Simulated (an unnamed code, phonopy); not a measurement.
# NaH (Fm-3m) at temperature and pressure, part 2 of 3

Wanted: expansion, heat capacity and stiffness of NaH along isobars.

unnamed code; DFT LDA, scalar-relativistic, plane waves, PAW.

So far. Step 2 (Probe on a coarse mesh): The start is under -2.6 GPa at this level and looks like an insulator or semiconductor on this mesh. Step 5 (Relaxing to small residual forces and stress): The residual pressure is -0.0013 GPa, small enough for phonons.

## 6. Relaxation under pressure, pressure 2 GPa

The study at pressure needs a start near its own equilibrium, so the cell is first relaxed to that pressure.

input.yaml

```yaml
crystal:
  lattice:
    - [0.0, 2.3448734987, 2.3448734987]
    - [2.3448734987, 0.0, 2.3448734987]
    - [2.3448734987, 2.3448734987, 0.0]
  atoms:
    - { symbol: Na, position: [0.0, 0.0, 0.0] }
    - { symbol: H, position: [0.5, 0.5, 0.5] }
kpoints:
  mp_grid: { grid: [8, 8, 8] }
hamiltonian:
  xc: lda
scf:
  occupations: { method: fixed }
output:
  forces: true
  stress: true
  eigenvalues: true
relax:
  adjacent_minimum: "off"
  f_tol: 0.001
  max_steps: 60
  cell: { stress_tol: 0.05, p_target: 2.0 }
```

On the command line:

```bash
dft run input.yaml --threads 4 --pin off --max-ram 8192MiB --backend cpu --events-out ev --progress --plain --runs-dir out
```

Numbers of over 12 decimals in the logs are rounded to 6 here.

Log:

```text
[...]
Crystal: 2 atoms, lattice volume = 25.786 Å³
Basis set: ecut = 420 eV, 531 PW (Γ)
Bands: 9, of which v1, the nominal top of the filled ones, is band 5 counted from 1 (4 counted from 0)
Symmetry: 48 space group operations
[...]
k-points: 29 of 512
[...]
0.000000       0.000000       1.966736
  P = ⅓ Tr σ = 1.9667 GPa (19.667 kbar)
--- Band table (eV; the first three rows and the last of 29) ---
[...]
--- Relaxed structure (3 steps of the walk, 3 accepted, 1 SCFs on fresh bases) ---
[...]
cell:  # Å, volume = 24.1944 Å³
    - [0, 2.295593, 2.295593]
    - [2.295593, 0, 2.295593]
    - [2.295593, 2.295593, 0]
  atoms:
    - { symbol: Na, position: [0, 0, 0] }
    - { symbol: H, position: [0.5, 0.5, 0.5] }
[key lines of the parts left out:]
SCF converged after 4 iterations
Free energy (F): -1482.677643 eV
Fermi energy:    1.569566 eV
```

Run time: 0.75 s. Hardware: 4 threads of Arm Neoverse V2, shared host; peak memory 0.26 GiB.

Relaxation path:

| step | energy less that of the first step (eV) | largest force component (eV/Å) | pressure (GPa) | volume (Å³) |
| --- | --- | --- | --- | --- |
| 1 | 0.0000 | 0.0000 | 0.00 | 25.79 |
| 2 | 0.0106 | 0.0000 | 2.20 | 24.04 |
| 3 | 0.0087 | 0.0000 | 1.98 | 24.19 |
| 4* | 0.0093 | 0.0000 | 1.97 | 24.19 |

Relaxation steps marked * repeat the geometry before them on a plane-wave basis chosen anew for their cell, so energy and pressure can jump there.

The run keeps the 48 symmetry operations that it works with, so distortions that break them were not tested.

```csv
"conventional cell, symmetrised",before,after,change
a (Å),4.690,4.591,-2.1 %
b (Å),4.690,4.591,-2.1 %
c (Å),4.690,4.591,-2.1 %
volume (Å³/atom),12.89,12.10,-6.2 %
```

Final coordinates:

```cif
data_structure
_symmetry_space_group_name_H-M 'P 1'
_symmetry_Int_Tables_number 1
_cell_length_a 3.2465
_cell_length_b 3.2465
_cell_length_c 3.2465
_cell_angle_alpha 60.000
_cell_angle_beta 60.000
_cell_angle_gamma 60.000
_cell_volume 24.19
loop_
_atom_site_label
_atom_site_type_symbol
_atom_site_fract_x
_atom_site_fract_y
_atom_site_fract_z
_atom_site_occupancy
Na1 Na 0.00000 0.00000 0.00000 1
H2 H 0.50000 0.50000 0.50000 1
```

This step gave:

- pressure: 1.967 GPa
- gap on the k-mesh: 3.651 eV
- volume per atom: 12.10 Å³

The cell shrank by 6.2 % in volume.

## 7. Phonons on strained cells, pressure 2 GPa

Thermal expansion follows from how the free energy of the vibrations (and of the electrons in a metal) changes with strain, so the program makes strained cells, their phonons and a fit in one run.

input.yaml

```yaml
crystal:
  lattice:
    - [0.0, 2.295593022, 2.295593022]
    - [2.295593022, 0.0, 2.295593022]
    - [2.295593022, 2.295593022, 0.0]
  atoms:
    - { symbol: Na, position: [0.0, 0.0, 0.0] }
    - { symbol: H, position: [0.5, 0.5, 0.5] }
kpoints:
  mp_grid: { grid: [8, 8, 8] }
hamiltonian:
  xc: lda
scf:
  occupations: { method: fixed }
output:
  eigenvalues: true
phonons:
  method: dfpt
  qmesh: [4, 4, 4]
  temperatures: { t_max: 500.0, t_step: 25 }
  thermal_expansion: { pressure: 2.0 }
```

Log:

```text
[...]
Crystal: 2 atoms, lattice volume = 24.194 Å³
Basis set: ecut = 487.2 eV, 609 PW (Γ), exchange–correlation on 48×48×48 points (8 copies of the dense FFT grid, shifted against one another)
Bands: 9, of which v1, the nominal top of the filled ones, is band 5 counted from 1 (4 counted from 0)
Symmetry: 48 space group operations
[...]
k-points: 29 of 512
[...]
SCF iter   1: F=—  HF=-1482.692752 eV  |F-HF|=—  |Δ(HF+E_count)|=         —  Δρ=1.27e-2  dr2=2.92e-2  ethr=1.77e-3  ⟨swp⟩=4.6  Hψ=1488  notcnv=0  defer=56
[...]
SCF iter   7: F=-1482.679031 eV  HF=-1482.679031 eV  |F-HF|=5.46e-12  |Δ(HF+E_count)|=  2.66e-11  Δρ=2.17e-7  dr2=3.84e-12  ethr=1.00e-12  ⟨swp⟩=6.2  Hψ=1244  notcnv=0
SCF 1 converged in 7 iterations: F = -1482.679031 eV  dr2 = 3.84e-12
[...]
relax step   1: F+E_penalty+E_count = -1482.67903076 eV  Δ(F+E_penalty+E_count) = +0.000e0 eV  max|allowed force component| = 4.396e-31 eV/Å  Δτ_max = 0.0000 Å  (7 SCF iters, accepted)
SCF converged after 7 iterations
Free energy (F): -1482.679031 eV
[...]
Internal energy: -1482.679031 eV  (E = F + TS)
E sigma→0 (E₀):  -1482.679031 eV
Fermi energy:    1.569153 eV
[...]
--- Stress (GPa, compression-positive) ---
        1.963090      -0.000000       0.000000
       -0.000000       1.963090      -0.000000
        0.000000       0.000000       1.963090
  P = ⅓ Tr σ = 1.9631 GPa (19.631 kbar)
--- Band table (eV; the first three rows and the last of 29) ---
[...]
── thermal expansion: 3 new cells, 3 in all ──
thermal expansion: relaxation of cell 2
thermal expansion: relaxation of cell 3
── thermal expansion: 2 new cells, 5 in all ──
thermal expansion: relaxation of cell 4
thermal expansion: lower-state search of cell 4
thermal expansion: phonons of cell 4
thermal expansion: relaxation of cell 5
thermal expansion: phonons of cell 5
── thermal expansion: 8 new cells, 13 in all ──
thermal expansion: relaxation of cell 6
thermal expansion: relaxation of cell 7
thermal expansion: relaxation of cell 8
thermal expansion: relaxation of cell 9
thermal expansion: relaxation of cell 10
thermal expansion: relaxation of cell 11
thermal expansion: relaxation of cell 12
thermal expansion: relaxation of cell 13
thermal expansion: phonons of cell 6
thermal expansion: phonons of cell 7
thermal expansion: phonons of cell 8
thermal expansion: phonons of cell 9
thermal expansion: phonons of cell 10
--- Relaxed structure (1 steps of the walk, 1 accepted, 0 SCFs on fresh bases) ---
  F+E_penalty+E_count = -1482.67903076 eV   max|allowed force component| = 4.396e-31 eV/Å
  atoms:
    - { symbol: Na, position: [0.0, 0.0, 0.0] }
    - { symbol: H, position: [0.5, 0.5, 0.5] }
--- Thermal expansion: 13 cells in 3 rounds, 2 GPa ---
  no lower state was reached at cell 4
  without vibrations: a 3.24529, b 3.24529, c 3.24529 Å, V 24.1682 Å³, B 34.75 GPa
  at 0 K: a 3.28734, b 3.28734, c 3.28734 Å, V 25.1201 Å³, B 32.14 GPa
  zero-point expansion: a +1.296, b +1.296, c +1.296, V +3.938 %
      T/K        a/Å        b/Å        c/Å       V/Å³ | expansion of a, b, c, V (1e-6/K)   | that of V in the mean from 25 °C | C_P, C_V (J/mol K of the cell) | B_T, B_S (GPa)
     0.00    3.28734    3.28734    3.28734    25.1201 |    0.00    0.00    0.00    0.00 |   45.69 |     0.000     0.000 |    32.14    32.14
    50.00    3.28754    3.28754    3.28754    25.1245 |    4.51    4.51    4.51   13.52 |   54.20 |     5.946     5.941 |    32.09    32.12
   100.00    3.28900    3.28900    3.28900    25.1579 |   12.39   12.39   12.39   37.18 |   61.24 |    16.159    16.092 |    31.85    31.98
   150.00    3.29142    3.29142    3.29142    25.2136 |   16.81   16.81   16.81   50.44 |   67.17 |    21.561    21.378 |    31.49    31.76
   200.00    3.29451    3.29451    3.29451    25.2846 |   20.70   20.70   20.70   62.11 |   72.96 |    26.011    25.646 |    31.05    31.49
   250.00    3.29824    3.29824    3.29824    25.3706 |   24.52   24.52   24.52   73.55 |   78.62 |    30.255    29.624 |    30.53    31.18
   298.15    3.30241    3.30241    3.30241    25.4670 |   27.95   27.95   27.95   83.84 |       - |    33.974    33.011 |    29.96    30.84
   325.00    3.30497    3.30497    3.30497    25.5262 |   29.72   29.72   29.72   89.15 |   86.62 |    35.845    34.668 |    29.63    30.64
   375.00    3.31014    3.31014    3.31014    25.6462 |   32.75   32.75   32.75   98.24 |   91.56 |    38.933    37.313 |    28.98    30.24
   425.00    3.31579    3.31579    3.31579    25.7778 |   35.48   35.48   35.48  106.45 |   96.23 |    41.560    39.445 |    28.29    29.81
   475.00    3.32189    3.32189    3.32189    25.9204 |   38.00   38.00   38.00  114.00 |  100.66 |    43.811    41.154 |    27.57    29.35
   500.00    3.32510    3.32510    3.32510    25.9955 |   39.20   39.20   39.20  117.61 |  102.82 |    44.823    41.878 |    27.20    29.12
  the static fit leaves 0.001 meV an atom of the energies and, of the stresses, 0.000 GPa of each cell's largest along a strain (root mean squares over the cells), whose Pulay part it has at -0.020 GPa
  vibrations' free energy: its fit leaves 0.0000 meV an atom at the most
  the electrons' free energy at temperature is not in it: every band gap is over 0.52 eV
  free energies summed between the sampled wave vectors
  estimated error of the fitted expansion in any direction: up to 0.034e-6/K, at 500 K (an estimate, not a bound: it was exceeded on models of known expansion)
  by sums over the sampled wave vectors an expansion of the volume parts by up to 0.66e-6/K
  by a static energy of one degree less an expansion of the volume parts by up to 0.14e-6/K
  the FFT grids of the static calculations differ: 24 × 24 × 24, 25 × 25 × 25
  band gaps on the cells' k-points are 3.459 to 3.702 eV
```

Elapsed: 2.3 min, on 4 threads; peak memory 0.56 GiB; 8.4 min of CPU time.

Numbers from this step:

| Item | Value |
| --- | --- |
| pressure | 1.963 GPa |
| volume expansion coefficient at 298 K | 83.83 1e-6/K |
| C_P at 298 K | 16.99 J/mol-atom/K |
| entropy at 298 K | 18.03 J/mol-atom/K |
| isothermal bulk modulus at 298 K | 29.96 GPa |
| Grüneisen parameter at 298 K | 1.167 |
| volume at 298 K | 12.73 Å³/atom |
| principal linear expansion coefficients at 298 K | 27.95, 27.95, 27.95 1e-6/K |

Strained cells of the study; zero-point energy where phonons were solved; the pressures are stresses at a fixed cutoff and can carry an offset from the finite basis. Expansion cells, by row:

```
cell  |a| (Å)  |b| (Å)  |c| (Å)  V (Å³/atom)  E - E_lowest (meV/atom)  pressure, compression positive (GPa)  gap (eV)  zero-point energy (meV/atom)
   1    3.246    3.246    3.246         12.1                    4.585                                 1.943     3.651                             -
   2    3.272    3.272    3.272        12.39                    1.736                                  1.15     3.612                             -
   3    3.221    3.221    3.221        11.81                    8.841                                 2.806      3.69                             -
   4    3.245    3.245    3.245        12.09                    4.721                                 1.975     3.652                         90.18
   5    3.262    3.262    3.262        12.27                    2.745                                 1.469     3.628                         88.68
   6    3.267    3.267    3.267        12.33                    2.242                                 1.318      3.62                         88.22
   7    3.288    3.288    3.288        12.57                    0.682                                 0.707     3.589                         86.29
   8     3.31     3.31     3.31        12.82                        0                                 0.139     3.557                         84.38
   9    3.331    3.331    3.331        13.07                    0.179                                -0.389     3.526                         82.48
  10    3.353    3.353    3.353        13.33                    1.179                                -0.879     3.496                         80.61
  11    3.213    3.213    3.213        11.73                    10.35                                 3.071     3.702                             -
  12    3.229    3.229    3.229        11.91                    7.253                                 2.508     3.677                             -
  13     3.38     3.38     3.38        13.65                    3.478                                -1.429     3.459                             -
```

Quasi-harmonic; a, b, c are the run's own cell vectors. Expansion, by row:

```csv
T (K),a (Å),b (Å),c (Å),alpha (deg),beta (deg),gamma (deg),cell volume (Å³/cell),alpha_a (1e-6/K),alpha_b (1e-6/K),alpha_c (1e-6/K),alpha_V (1e-6/K),C_P (J/mol-atom/K),C_V (J/mol-atom/K),S (J/mol-atom/K),B_T (GPa),B_S (GPa),Grueneisen,extrapolation,fit error (1e-6/K)
0,3.287,3.287,3.287,60,60,60,25.12,0,0,0,0,0,0,0,32.14,32.14,-,0,0
25,3.287,3.287,3.287,60,60,60,25.12,0.49,0.49,0.49,1.46,0.339,0.339,0.088,32.13,32.13,1.046,0,0
50,3.288,3.288,3.288,60,60,60,25.12,4.51,4.51,4.51,13.52,2.973,2.971,1.015,32.09,32.12,1.105,0,0
75,3.288,3.288,3.288,60,60,60,25.14,9.11,9.11,9.11,27.32,5.968,5.954,2.813,31.99,32.06,1.111,0,0.01
100,3.289,3.289,3.289,60,60,60,25.16,12.39,12.39,12.39,37.18,8.079,8.046,4.839,31.85,31.98,1.115,0,0.01
125,3.29,3.29,3.29,60,60,60,25.18,14.78,14.78,14.78,44.34,9.567,9.508,6.809,31.68,31.88,1.12,0,0.01
150,3.291,3.291,3.291,60,60,60,25.21,16.81,16.81,16.81,50.44,10.78,10.69,8.663,31.49,31.76,1.128,0,0.01
175,3.293,3.293,3.293,60,60,60,25.25,18.76,18.76,18.76,56.29,11.91,11.77,10.41,31.28,31.63,1.137,0,0.01
200,3.295,3.295,3.295,60,60,60,25.28,20.7,20.7,20.7,62.11,13.01,12.82,12.07,31.05,31.49,1.145,0,0.02
225,3.296,3.296,3.296,60,60,60,25.33,22.63,22.63,22.63,67.89,14.08,13.84,13.67,30.8,31.34,1.152,0,0.02
250,3.298,3.298,3.298,60,60,60,25.37,24.52,24.52,24.52,73.55,15.13,14.81,15.2,30.53,31.18,1.158,0,0.02
275,3.3,3.3,3.3,60,60,60,25.42,26.34,26.34,26.34,79.01,16.12,15.72,16.69,30.24,31.01,1.163,0,0.02
298.1,3.302,3.302,3.302,60,60,60,25.47,27.95,27.95,27.95,83.84,16.99,16.51,18.03,29.96,30.84,1.167,0,0.03
300,3.303,3.303,3.303,60,60,60,25.47,28.07,28.07,28.07,84.21,17.05,16.57,18.14,29.94,30.83,1.167,0,0.03
325,3.305,3.305,3.305,60,60,60,25.53,29.72,29.72,29.72,89.15,17.92,17.33,19.54,29.63,30.64,1.171,0,0.03
350,3.307,3.307,3.307,60,60,60,25.58,31.27,31.27,31.27,93.82,18.73,18.03,20.89,29.31,30.44,1.175,0,0.03
375,3.31,3.31,3.31,60,60,60,25.65,32.75,32.75,32.75,98.24,19.47,18.66,22.21,28.98,30.24,1.178,0,0.03
400,3.313,3.313,3.313,60,60,60,25.71,34.15,34.15,34.15,102.4,20.15,19.22,23.49,28.64,30.02,1.182,0,0.03
425,3.316,3.316,3.316,60,60,60,25.78,35.48,35.48,35.48,106.5,20.78,19.72,24.73,28.29,29.81,1.185,0,0.03
450,3.319,3.319,3.319,60,60,60,25.85,36.76,36.76,36.76,110.3,21.36,20.17,25.93,27.93,29.58,1.189,0,0.03
475,3.322,3.322,3.322,60,60,60,25.92,38,38,38,114,21.91,20.58,27.11,27.57,29.35,1.192,0,0.03
500,3.325,3.325,3.325,60,60,60,26,39.2,39.2,39.2,117.6,22.41,20.94,28.24,27.2,29.12,1.196,0,0.03
```

Table of expansion coefficient by temperature; values in 1e-6/K:

```
temperature (K)  volume  principal 1
              0       0            0
             25    1.46         0.49
             50    13.5         4.51
             75    27.3         9.11
            100    37.2         12.4
            125    44.3         14.8
            150    50.4         16.8
            175    56.3         18.8
            200    62.1         20.7
            225    67.9         22.6
            250    73.5         24.5
            275    79.0         26.3
            298    83.8         27.9
            300    84.2         28.1
            325    89.2         29.7
            350    93.8         31.3
            375    98.2         32.8
            400     102         34.1
            425     106         35.5
            450     110         36.8
            475     114           38
            500     118         39.2
```

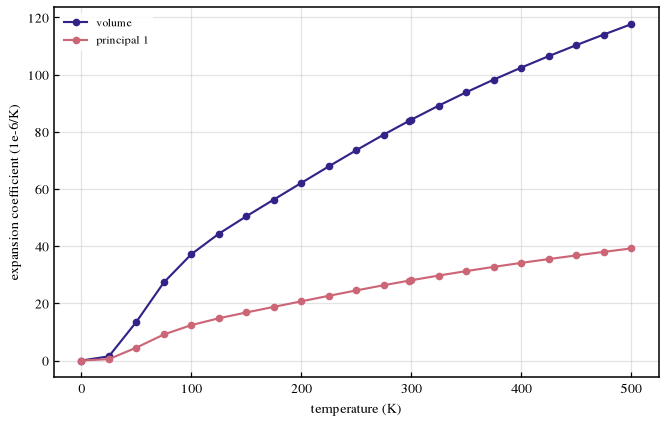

Expansion coefficient against temperature.

At 298 K the volume expansion is 83.8 × 10⁻⁶/K and B_T is 30.0 GPa. The program raised the cutoff to 487.2 eV by itself: with no cutoff typed, the study takes about 1.16 times the default for its relaxations and scales it with the volume for the phonons.

## 8. Free-energy fit, pressure 2 GPa

This step: DFT LDA, scalar-relativistic, plane waves, PAW (phonopy 4.10.0).

Numbers from this step:

```yaml
volume_expansion_coefficient_at_300_k: 84.14 1e-6/K
isothermal_bulk_modulus_at_300_k: 29.95 GPa
c_p_at_300_k: 17.06 J/mol-atom/K
grueneisen_parameter_at_300_k: 1.167
```

Table of energy (each curve on its own zero) by volume; values in meV/atom:

| volume (Å³/atom) | static | F at 0 K | F at 300 K | F at 500 K |
| --- | --- | --- | --- | --- |
| 12.086 | 4.72 | 9.06 | 10.5 | 12.5 |
| 12.268 | 2.74 | 5.59 | 6.59 | 7.92 |
| 12.325 | 2.24 | 4.63 | 5.48 | 6.61 |
| 12.569 | 0.68 | 1.14 | 1.35 | 1.62 |
| 12.817 | 0 | -1.46 | -1.92 | -2.54 |
| 13.071 | 0.18 | -3.17 | -4.33 | -5.89 |
| 13.329 | 1.18 | -4.04 | -5.95 | -8.46 |

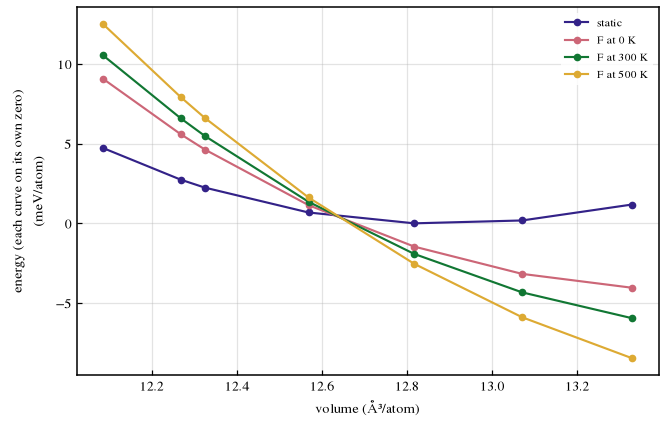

Energy (each curve on its own zero) against volume.

At 2 GPa: the fit is of F + PV, and the F(V) shown holds no PV. Qha vinet, by row:

| T (K) | fitted volume (Å³/atom) | alpha_V (1e-6/K) | B_T (GPa) | C_P (J/mol-atom/K) | Grueneisen |
| --- | --- | --- | --- | --- | --- |
| 75 | 12.57 | 26.62 | 32 | 5.852 | 1.083 |
| 100 | 12.58 | 36.71 | 31.86 | 8.037 | 1.101 |
| 125 | 12.59 | 44.15 | 31.69 | 9.564 | 1.116 |
| 150 | 12.61 | 50.38 | 31.5 | 10.79 | 1.127 |
| 175 | 12.62 | 56.26 | 31.29 | 11.92 | 1.137 |
| 200 | 12.64 | 62.08 | 31.06 | 13.02 | 1.145 |
| 225 | 12.66 | 67.85 | 30.81 | 14.09 | 1.152 |
| 250 | 12.69 | 73.5 | 30.54 | 15.13 | 1.158 |
| 275 | 12.71 | 78.94 | 30.25 | 16.12 | 1.163 |
| 300 | 12.74 | 84.14 | 29.95 | 17.06 | 1.167 |
| 325 | 12.76 | 89.08 | 29.64 | 17.92 | 1.171 |
| 350 | 12.79 | 93.75 | 29.32 | 18.73 | 1.175 |
| 375 | 12.82 | 98.18 | 28.99 | 19.47 | 1.178 |
| 400 | 12.86 | 102.4 | 28.65 | 20.15 | 1.182 |
| 425 | 12.89 | 106.4 | 28.31 | 20.78 | 1.185 |
| 450 | 12.92 | 110.2 | 27.95 | 21.37 | 1.189 |
| 475 | 12.96 | 113.9 | 27.59 | 21.91 | 1.192 |

Volume expansion coefficient against temperature; values in 1e-6/K:

```
temperature (K)  phonopy-qha, Vinet  unnamed's own study
             75                26.6                27.3
            100                36.7                37.2
            125                44.1                44.3
            150                50.4                50.4
            175                56.3                56.3
            200                62.1                62.1
            225                67.8                67.9
            250                73.5                73.5
            275                78.9                79.0
            300                84.1                84.2
            325                89.1                89.2
            350                93.8                93.8
            375                98.2                98.2
            400                 102                 102
            425                 106                 106
            450                 110                 110
            475                 114                 114
```

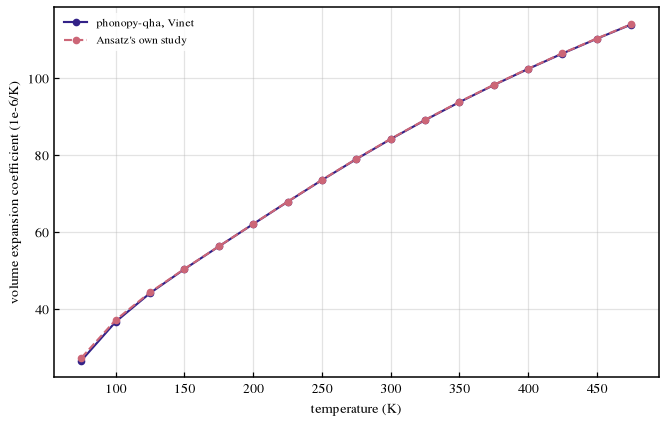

Volume expansion coefficient against temperature.

The fit gives a volume expansion of 84.1 × 10⁻⁶/K at 300 K, against 83.8 at 298 K from the study itself, whose static fit uses more cells.

[end of part 2 of 3]

[Logs are printed without paths, hosts, clocks, repeated set-up lines and the standing remarks that a program may print on its own settings, such as how far it seeks lower states.]

[Hosts, paths, dates, database ids (printed as entryN), source tags and the programs' standing remarks are cut or masked in the printed files.]

[A step with changed settings may run another functional than the one named; its input shows which.]
